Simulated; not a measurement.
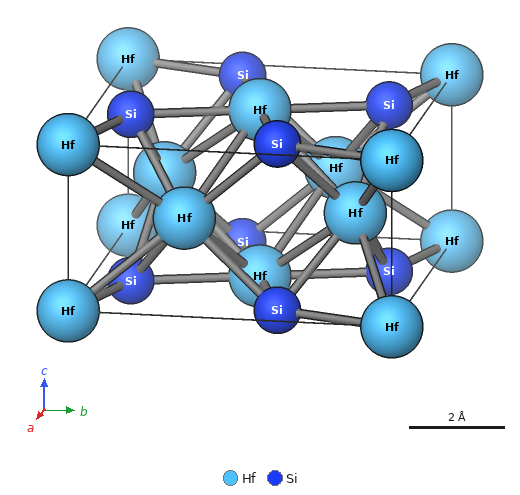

Fig. 1: The structure as given in the input (ball-and-stick view of the cell of the calculation, seen slightly off an axis). An atom can appear more than once, as a periodic image.

# Single-point calculation, with input and output: Hf₃Si₂

- system: Hf₃Si₂ (P4/mbm, 10 atoms in the cell)
- method: DFT PBE, scalar-relativistic, plane waves, PAW, no spin polarisation

The structure derives from a Materials Project entry. It belongs to a series of runs on one base structure; here: preconditioner: none.

**Input**
```yaml
crystal:
  lattice:
    - [6.98985191, 0.0, 0.0]
    - [0.0, 6.98985191, 0.0]
    - [0.0, 0.0, 3.66328402]
  atoms:
    - { symbol: Hf, position: [0.67322933, 0.82677067, 0.5] }
    - { symbol: Hf, position: [0.82677067, 0.32677067, 0.5] }
    - { symbol: Hf, position: [0.32677067, 0.17322933, 0.5] }
    - { symbol: Hf, position: [0.17322933, 0.67322933, 0.5] }
    - { symbol: Hf, position: [0.5, 0.5, 0.0] }
    - { symbol: Hf, position: [0.0, 0.0, 0.0] }
    - { symbol: Si, position: [0.62360275, 0.12360275, 0.0] }
    - { symbol: Si, position: [0.87639725, 0.62360275, 0.0] }
    - { symbol: Si, position: [0.12360275, 0.37639725, 0.0] }
    - { symbol: Si, position: [0.37639725, 0.87639725, 0.0] }
basis:
  ecutwfc: 420
kpoints:
  mp_grid: { grid: [6, 6, 10] }
hamiltonian:
  xc: pbe
scf:
  occupations: { method: gaussian, width: 0.1 }
  mixing: { preconditioner: none }
  max_iter: 120
  lower_state_search: "off"
  initial_density: { chi_scale: 0, normalization: atom }
output:
  forces: true
  stress: true
  eigenvalues: true
```

Run as:
```bash
dft run input.yaml --threads 2 --pin off --max-ram 5120MiB --backend cpu --events-out ev --progress --plain --runs-dir out
```

**The program's output**
```
Engine: dft, x86_64-unknown-linux-gnu
Pseudopotentials: kind: paw
Pseudopotential: Hf, paw, valence charge 26, recommended cutoff 420 eV (normal), Hf.paw
Pseudopotential: Si, paw, valence charge 4, recommended cutoff 420 eV (normal), Si.paw
Functional definition: PBE
  parameter kappa = 0.804
  parameter beta = 0.06672455060314922
  exchange = pbe_x(kappa = kappa, mu = beta*pi^2/3)
  correlation = pbe_c(beta = beta)
Crystal: 10 atoms, lattice volume = 178.981 Å³
Basis set: ecut = 420 eV, 3489 PW (Γ), exchange–correlation on 96×96×50 points (8 copies of the dense FFT grid, shifted against one another)
Bands: 104, of which v1, the nominal top of the filled ones, is band 86 counted from 1 (85 counted from 0)
Symmetry: 16 space group operations
Space group: P4/mbm (ITA 127), of the structure as read, at distance tolerance 5.6e-5 Å
k-points: 60 of 360
Non-local potential: Hf, projectors of the file, l = 0: 3, l = 1: 2, l = 2: 2, l = 3: 3
Non-local potential: Si, projectors of the file, l = 0: 2, l = 1: 2, l = 2: 2
PAW form: soft (Blöchl's): semilocal exchange-correlation on the pseudo side does not see the compensation charge
PAW one-centre angular grid: Hf, 590 points (default); XC on 64 Gauss nodes
PAW one-centre angular grid: Si, 110 points (default); XC on 64 Gauss nodes
Initial density: superposition of atomic densities (neutral atoms: chi_scale 0, normalization atom)
Initial wavefunctions: pseudopotential atomic-orbital guess
Functional: x = pbe(κ = 0.804, μ = 0.2195149727645171), c = pbe(β = 0.06672455060314922)
SCF iter   1: F=—  HF=-96880.729188 eV  |F-HF|=—  |Δ(HF+E_count)|=         —  Δρ=3.98e-2  dr2=4.30e0  ethr=3.10e-3  ⟨swp⟩=5.2  Hψ=20357  notcnv=0  defer=32
SCF iter   2: F=—  HF=-96879.642915 eV  |F-HF|=—  |Δ(HF+E_count)|=    1.09e0  Δρ=1.71e-2  dr2=8.75e-1  ethr=2.50e-3  ⟨swp⟩=3.0  Hψ=12567  notcnv=0  defer=678
SCF iter   3: F=—  HF=-96879.429357 eV  |F-HF|=—  |Δ(HF+E_count)|=   2.14e-1  Δρ=1.00e-2  dr2=3.38e-1  ethr=5.09e-4  ⟨swp⟩=2.9  Hψ=9859  notcnv=0  defer=678
SCF iter   4: F=—  HF=-96879.404053 eV  |F-HF|=—  |Δ(HF+E_count)|=   2.53e-2  Δρ=6.45e-3  dr2=1.77e-1  ethr=1.96e-4  ⟨swp⟩=2.1  Hψ=8469  notcnv=0  defer=682
SCF iter   5: F=—  HF=-96879.373126 eV  |F-HF|=—  |Δ(HF+E_count)|=   3.09e-2  Δρ=2.52e-3  dr2=1.31e-2  ethr=1.03e-4  ⟨swp⟩=2.0  Hψ=6545  notcnv=0  defer=682
SCF iter   6: F=—  HF=-96879.372171 eV  |F-HF|=—  |Δ(HF+E_count)|=   9.55e-4  Δρ=8.25e-4  dr2=1.24e-3  ethr=7.61e-6  ⟨swp⟩=2.0  Hψ=6622  notcnv=0  defer=682
SCF iter   7: F=—  HF=-96879.372088 eV  |F-HF|=—  |Δ(HF+E_count)|=   8.30e-5  Δρ=1.45e-4  dr2=2.69e-5  ethr=7.20e-7  ⟨swp⟩=2.0  Hψ=7608  notcnv=0  defer=682
SCF iter   8: F=—  HF=-96879.372103 eV  |F-HF|=—  |Δ(HF+E_count)|=   1.49e-5  Δρ=3.03e-5  dr2=9.02e-7  ethr=1.57e-8  ⟨swp⟩=2.2  Hψ=10609  notcnv=0  defer=682
SCF iter   9: F=-96879.372103 eV  HF=-96879.372103 eV  |F-HF|=1.56e-8  |Δ(HF+E_count)|=   1.62e-8  Δρ=8.23e-6  dr2=5.34e-8  ethr=5.81e-11  ⟨swp⟩=9.5  Hψ=33412  notcnv=0
SCF 1 converged in 9 iterations: F = -96879.372103 eV  dr2 = 5.34e-8
  greatest PAW one-centre occupation: 0.998 electrons in one spin orbital (limit 2), on the Hf atom at site 5 (counted from 0), in its partial waves of l = 0
```

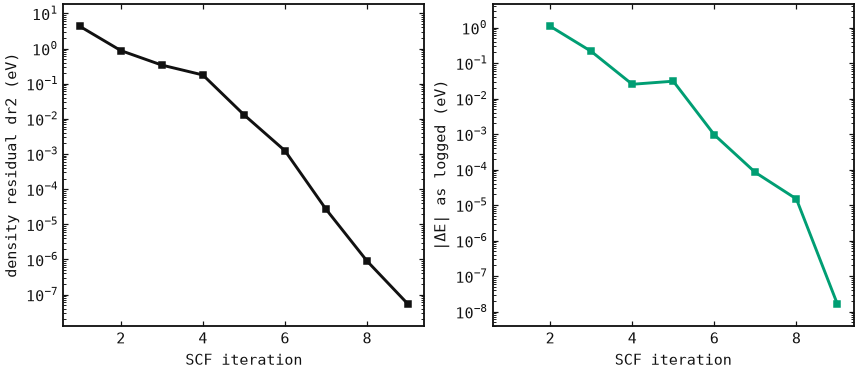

Fig. 2: Convergence of the self-consistent field: density residual dr2 and size of the energy change against the SCF iteration. The residual falls at every step.

```
SCF converged after 9 iterations
Free energy (F): -96879.372103 eV
Harris-Foulkes:  -96879.372103 eV  (|F-HF|=1.56e-8)
Internal energy: -96879.336441 eV  (E = F + TS)
E sigma→0 (E₀):  -96879.354272 eV
Entropy (-TS):   -0.035662 eV (-3.566 meV/atom)
Fermi energy:    17.966637 eV
--- Per-component energies (eV) ---
  E_band       = 172.657816
  E_kinetic    = 2715.140498
  E_local      = -33678.228955  (includes V_loc(G=0)·N_el)
  E_nonlocal   = -7363.340630
  E_hartree    = 15880.815209
  E_xc         = -2028.124843
  E_vxc        = -1794.294958  (∫ρ·V_xc dr)
  E_paw        = -43615.047017  (= ΣΔE_a)
  E_vpaw       = 8531.739374  (= ΣTr[D̂ρ^β])
  E_aug_tail   = 0.000017  (compensation charges beyond the density's cutoff)
  E_ewald      = -28790.550719
  E_smearing   = -0.035662  (= −TS)
  E_closure    = -0.000000  (closes the sum)
  Σ components = -96879.372103   (vs F -96879.372103, Δ=0.00e0)
--- Forces (eV/Å), atoms counted from 1 ---
  atom   1  Hf     0.03766783    -0.03766783    -0.00000000
  atom   2  Hf    -0.03766783    -0.03766783     0.00000000
  atom   3  Hf    -0.03766783     0.03766783     0.00000000
  atom   4  Hf     0.03766783     0.03766783    -0.00000000
  atom   5  Hf     0.00000000    -0.00000000    -0.00000000
  atom   6  Hf    -0.00000000    -0.00000000     0.00000000
  atom   7  Si     0.03661381     0.03661381     0.00000000
  atom   8  Si    -0.03661381     0.03661381    -0.00000000
  atom   9  Si     0.03661381    -0.03661381     0.00000000
  atom  10  Si    -0.03661381    -0.03661381    -0.00000000
  max |Σ_I F_I| component: 1.39e-17 eV/Å
--- Stress (GPa, compression-positive) ---
        2.300795       0.000000       0.000000
        0.000000       2.300795       0.000000
        0.000000       0.000000       1.378079
  P = ⅓ Tr σ = 1.9932 GPa (19.932 kbar)
--- Band table (eV; the first three rows and the last of 60) ---
  k-point 0: bands = ["-43.5218", "-43.5120", "-43.5112", "-43.5112", "-43.3156", "-43.3115", "-12.4026", "-12.4026", "-12.3783", "-12.2982", "-12.2650", "-12.2131", "-12.2131", "-12.2112", "-12.2104", "-12.2104", "-12.1914", "-12.0933", "-12.0287", "-12.0287", "-11.9122", "-11.8440", "-11.8386", "-11.8386", "6.4544", "6.4700", "6.4755", "6.4755", "6.4790", "6.4876", "6.4910", "6.4910", "6.4935", "6.4955", "6.4960", "6.4960", "6.5013", "6.5015", "6.5015", "6.5040", "6.5069", "6.5079", "6.5079", "6.5090", "6.5109", "6.5118", "6.5135", "6.5135", "6.5167", "6.5171", "6.5171", "6.5207", "6.6923", "6.6923", "6.6970", "6.6970", "6.7079", "6.7079", "6.7091", "6.7106", "6.7126", "6.7126", "6.7132", "6.7156", "6.7176", "6.7229", "7.0808", "8.8694", "10.5907", "10.5907", "12.8569", "13.7683", "13.7947", "14.2210", "14.2210", "15.3137", "15.6294", "15.7034", "16.7671", "16.7671", "16.8837", "17.4205", "17.4205", "17.5853", "17.7359", "17.7721", "19.0464", "19.1649", "19.5016", "19.5016", "19.7572", "20.3359", "20.5255", "20.5255", "20.9338", "21.1126", "21.1126", "21.7706", "21.7706", "21.8821", "21.9949", "22.1704", "22.2418", "22.3370"]
  k-point 1: bands = ["-43.5212", "-43.5118", "-43.5109", "-43.5109", "-43.3153", "-43.3116", "-12.3905", "-12.3905", "-12.3761", "-12.3077", "-12.2624", "-12.2579", "-12.2579", "-12.2226", "-12.2180", "-12.1922", "-12.1922", "-12.0922", "-12.0094", "-12.0094", "-11.8925", "-11.8582", "-11.8508", "-11.8508", "6.4571", "6.4709", "6.4769", "6.4769", "6.4777", "6.4867", "6.4896", "6.4896", "6.4946", "6.4950", "6.4972", "6.4972", "6.5009", "6.5009", "6.5023", "6.5045", "6.5067", "6.5080", "6.5082", "6.5082", "6.5108", "6.5112", "6.5126", "6.5126", "6.5166", "6.5173", "6.5173", "6.5209", "6.6929", "6.6929", "6.6971", "6.6971", "6.7086", "6.7086", "6.7089", "6.7105", "6.7122", "6.7130", "6.7130", "6.7141", "6.7174", "6.7220", "7.2097", "8.8780", "10.6804", "10.6804", "12.9640", "13.7894", "13.7932", "14.2839", "14.2839", "15.3851", "15.4130", "15.5871", "16.4621", "16.4621", "16.9302", "16.9904", "17.4733", "17.4806", "17.4806", "18.6601", "18.6662", "19.5251", "19.5251", "19.5463", "19.9070", "19.9070", "19.9111", "20.5616", "21.0787", "21.0787", "21.4543", "21.6408", "21.7206", "21.9222", "21.9223", "22.2143", "22.3948", "22.5185"]
  k-point 2: bands = ["-43.5194", "-43.5111", "-43.5102", "-43.5102", "-43.3147", "-43.3120", "-12.3704", "-12.3619", "-12.3619", "-12.3273", "-12.3178", "-12.3178", "-12.2766", "-12.2612", "-12.2524", "-12.1804", "-12.1804", "-12.0893", "-11.9736", "-11.9736", "-11.8944", "-11.8860", "-11.8860", "-11.8524", "6.4642", "6.4695", "6.4789", "6.4803", "6.4803", "6.4843", "6.4866", "6.4866", "6.4940", "6.4976", "6.4983", "6.4983", "6.5007", "6.5007", "6.5051", "6.5052", "6.5059", "6.5062", "6.5088", "6.5089", "6.5089", "6.5108", "6.5108", "6.5112", "6.5163", "6.5179", "6.5179", "6.5211", "6.6943", "6.6943", "6.6974", "6.6974", "6.7084", "6.7098", "6.7101", "6.7102", "6.7106", "6.7106", "6.7139", "6.7139", "6.7171", "6.7196", "7.5791", "8.8909", "10.9272", "10.9272", "13.2814", "13.7542", "13.7610", "14.4213", "14.4213", "14.6958", "15.3407", "15.5806", "15.9582", "15.9582", "16.6372", "17.2840", "17.3860", "17.3860", "17.4546", "18.0635", "19.1226", "19.1226", "19.3174", "19.5264", "19.5264", "20.3633", "20.6248", "20.6403", "20.6403", "20.9294", "21.0127", "21.1194", "22.2630", "22.2630", "22.3335", "22.4436", "22.8165", "23.2670"]
  k-point 59: bands = ["-43.5120", "-43.5120", "-43.5083", "-43.5083", "-43.3130", "-43.3130", "-12.4754", "-12.4754", "-12.3279", "-12.3279", "-12.3264", "-12.3264", "-12.3032", "-12.3032", "-12.1634", "-12.1634", "-12.1304", "-12.1304", "-12.0551", "-12.0551", "-11.9214", "-11.9214", "-11.8500", "-11.8500", "6.4673", "6.4673", "6.4787", "6.4787", "6.4867", "6.4867", "6.4894", "6.4894", "6.4925", "6.4925", "6.4972", "6.4972", "6.5007", "6.5007", "6.5023", "6.5023", "6.5092", "6.5092", "6.5099", "6.5099", "6.5108", "6.5108", "6.5110", "6.5110", "6.5208", "6.5208", "6.5246", "6.5246", "6.6926", "6.6926", "6.6991", "6.6991", "6.7024", "6.7024", "6.7068", "6.7068", "6.7159", "6.7159", "6.7163", "6.7163", "6.7168", "6.7168", "9.2365", "9.2365", "10.8612", "10.8612", "12.8530", "12.8530", "14.5776", "14.5776", "14.7692", "14.7692", "15.0709", "15.0709", "16.2280", "16.2280", "16.6287", "16.6287", "16.7768", "16.7768", "17.3493", "17.3493", "17.3640", "17.3640", "20.0819", "20.0819", "21.6166", "21.6166", "21.8445", "21.8445", "21.9623", "21.9623", "22.1514", "22.1514", "22.2296", "22.2296", "22.3888", "22.3888", "22.6680", "22.6680"]
```

**Key numbers**

| quantity | value |
| --- | --- |
| outcome | converged |
| space group (tolerance 0.01 Å) | P4/mbm (127) |
| electrons treated | 172 |
| free energy | −96879.3721 eV |
| Fermi energy | 17.967 eV |
| gap on the k-point mesh | none (metallic) |
| pressure | 1.99 GPa |
| largest force (length of the vector) | 0.053 eV/Å |
| hardware | 2 threads of Intel Xeon @ 2.50GHz (Skylake/Cascade Lake), 189 GiB of memory available, shared host |
| wall time | 65 s (CPU time 2.1 min) |
| peak memory | 1 GiB |

**Remarks**

Spin–orbit coupling is left out, which matters for Hf.
